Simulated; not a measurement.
# Angle-resolved view of bilayer CdCl2, part 4 of 4

Wanted: the bands by layer, the work function or ionisation potential, and valence spectra of bilayer CdCl2. Spin–orbit coupling is left out of the bands unless a step names it.

DFT, LDA, plane-wave PAW, default files, scalar-relativistic.

So far, gap on the k-mesh (eV): step 2 (the crystal that the slab is cut from) 2.71.

### 5. Constant-energy maps

Analysers record intensity over the zone at fixed energy, so the same weights are taken on a square grid of wave vectors.

Contents of input.yaml:

```yaml
crystal:
  lattice:
    - [4.07707569, 0.0, 0.0]
    - [0.0, 4.07707569, 0.0]
    - [0.0, 0.0, 23.2214129811]
  atoms:
    - { symbol: Cl, position: [0.5, 0.0, 0.6505389656] }
    - { symbol: Cd, position: [0.5, 0.5, 0.5922945427] }
    - { symbol: Cl, position: [0.0, 0.5, 0.5349208088] }
    - { symbol: Cl, position: [0.5, 0.0, 0.4650791912] }
    - { symbol: Cd, position: [0.5, 0.5, 0.4077054573] }
    - { symbol: Cl, position: [0.0, 0.5, 0.3494610344] }
kpoints:
  mp_grid: { grid: [6, 6, 1] }
scf:
  occupations: { method: fermi_dirac, width: 0.02 }
  n_extra_bands: 11
hamiltonian:
  xc: lda
  pseudopotentials: { kind: paw }
output:
  forces: true
  write_potential: true
  volumetric_format: []
  eigenstates:
    kpoints:
      - [0.3803132, 0.3803132, 0.0]
      - [0.4422818, 0.3803132, 0.0]
      - [-0.4957495, 0.3803132, 0.0]
      - [-0.4337808, 0.3803132, 0.0]
      - [-0.3718121, 0.3803132, 0.0]
      - [-0.3098434, 0.3803132, 0.0]
      # [... 113 more points ...]
      - [-0.0619687, 0.0, 0.0]
      - [0.0, 0.0, 0.0]
    e_range: [-3.0, 1.5]
    unfold:
      supercell_matrix: [[1, 0, 0], [0, 1, 0], [0, 0, 1]]
      layers:
        axis: 3
        edges: [0.177206, 0.436392, 0.436492, 0.563508, 0.563608, 0.822793]
```

Started as:

```
dft run input.yaml --threads 4 --pin off --max-ram 8192MiB --backend cpu --events-out ev --progress --plain --runs-dir out
```

Numbers of over 12 decimals in the logs are rounded to 6 here.

Log:

```text
[...]
Crystal: 6 atoms, lattice volume = 385.999 Å³
Basis set: ecut = 420 eV, 7557 PW (Γ)
Bands: 45, of which v1, the nominal top of the filled ones, is band 34 counted from 1 (33 counted from 0)
Symmetry: 8 space group operations
[...]
k-points: 10 of 36
[...]
SCF iter   1: F=—  HF=-20417.595503 eV  |F-HF|=—  |Δ(HF+E_count)|=         —  Δρ=4.88e-3  dr2=8.20e-2  ethr=1.77e-3  ⟨swp⟩=11.0  Hψ=2427  notcnv=0  defer=6
[...]
SCF iter   7: F=-20417.566915 eV  HF=-20417.566915 eV  |F-HF|=3.98e-8  |Δ(HF+E_count)|=   6.45e-8  Δρ=4.88e-6  dr2=9.47e-8  ethr=1.47e-10  ⟨swp⟩=19.4  Hψ=3753  notcnv=0
SCF 1 converged in 7 iterations: F = -20417.566915 eV  dr2 = 9.47e-8
[...]
SCF converged after 7 iterations
Free energy (F): -20417.566915 eV
[...]
Internal energy: -20417.566915 eV  (E = F + TS)
E sigma→0 (E₀):  -20417.566915 eV
Fermi energy:    -1.809985 eV
[...]
--- Forces (eV/Å), atoms counted from 1 ---
  atom   1  Cl     0.00000000     0.00000000     0.07282164
  atom   2  Cd    -0.00000000     0.00000000     0.07247205
  atom   3  Cl     0.00000000     0.00000000     0.02621626
  atom   4  Cl     0.00000000     0.00000000    -0.02621626
  atom   5  Cd     0.00000000     0.00000000    -0.07247205
  atom   6  Cl     0.00000000     0.00000000    -0.07282164
  max |Σ_I F_I| component: 2.78e-17 eV/Å
--- Band table (eV; the first three rows and the last of 10) ---
  k-point 0: bands = [... 30 lower, -3.7700, -3.6884, -3.3081, -3.3081, -0.3267, 0.7655, 2.3061, 2.9080, ... 7 higher]
  k-point 1: bands = [... 30 lower, -3.7532, -3.6452, -3.4635, -3.3855, 0.2160, 1.0086, 2.6996, 3.1679, ... 7 higher]
  k-point 2: bands = [... 30 lower, -3.7981, -3.7322, -3.5828, -3.5433, 0.9764, 1.1391, 3.4831, 3.9128, ... 7 higher]
  k-point 9: bands = [... 30 lower, -4.5800, -4.3550, -4.3153, -3.4364, 2.7261, 2.8354, 2.9762, 2.9762, ... 7 higher]
```

It took 34 s on 4 threads of Intel Xeon at 2.60GHz (Ice Lake), shared host; peak memory 1.4 GiB; 2.2 min of CPU time.

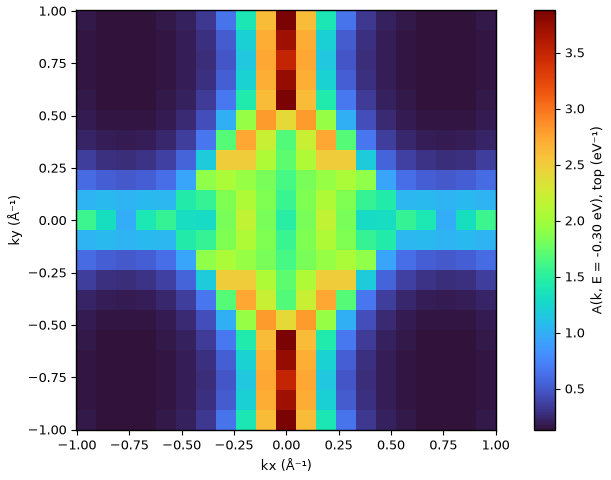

A(k, E = -0.30 eV), top over kx and ky. Zero: valence-band maximum; centre [0, 0, 0]; axes [1, 0, 0], [0, 1, 0].

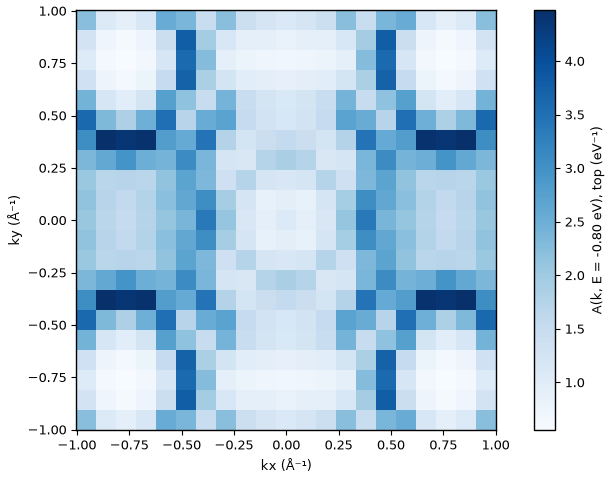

A(k, E = -0.80 eV), top over kx and ky. Zero: valence-band maximum; centre [0, 0, 0]; axes [1, 0, 0], [0, 1, 0].

Levels are drawn here with a half width of 0.08 eV, so heights of A(k,E) don't compare between steps with other widths.

In the map at -0.30 eV the intensity peaks 0.95 Å⁻¹ from the map's centre (the map runs past the first zone), and 33 % of the points pass 30 % of that peak; the grid step of 0.10 Å⁻¹ is coarse against sharp contours.

### 6. Outcome

```yaml
ionisation_potential: 7.80 eV
electron_affinity_kohn_sham: 4.82 eV
```

The valence top of bilayer CdCl2 lies 7.80 eV below the vacuum and the lowest empty level 4.82 eV. The gap on the path is direct at Γ. The scalar-relativistic gap is 0.27 eV wider than in the crystal as given, the usual direction, since the bands that disperse along the stacking narrow in few sheets; relaxation of the sheet may add to it. At 21.2 eV the valence spectrum has its highest listed peaks within 10.8 eV at 0.8 eV (Cl 3p) and 1.6 eV (Cl 3p). At 1486.7 eV the valence spectrum has its highest listed peak within 13 eV at 6.5 eV (Cd 4d). The shell named is the one with most of the intensity, cross sections included, not always the one with most states there. In the main run, from 1486.7 eV towards hard X-rays the Cl 3s share grows by 36 points, as its cross section falls more slowly with photon energy than those of the shells it gains on. The structure comes from a computed Materials Project entry, not from a measurement. The in-plane lattice is the parent's, not this functional's own, and band edges are sensitive to such strain. Semilocal functionals put filled localised shells such as Cd 4d too near the top of the filled states. Spin–orbit coupling is left out, which matters for the heavy atoms here. The affinity uses the Kohn–Sham gap, which is too small, so the true affinity is lower and the true ionisation potential usually higher.

[Logs are printed without paths, hosts, clocks, repeated set-up lines and the standing remarks that a program may print on its own settings, such as how far it seeks lower states.]

[Hosts, paths, dates, database ids (printed as entryN), source tags and the programs' standing remarks are cut or masked in the printed files.]

[Maps of the electrostatic potential energy from the program leave out the sawtooth potential of an applied field or a dipole correction, so their vacuum need not be flat; work functions include it.]
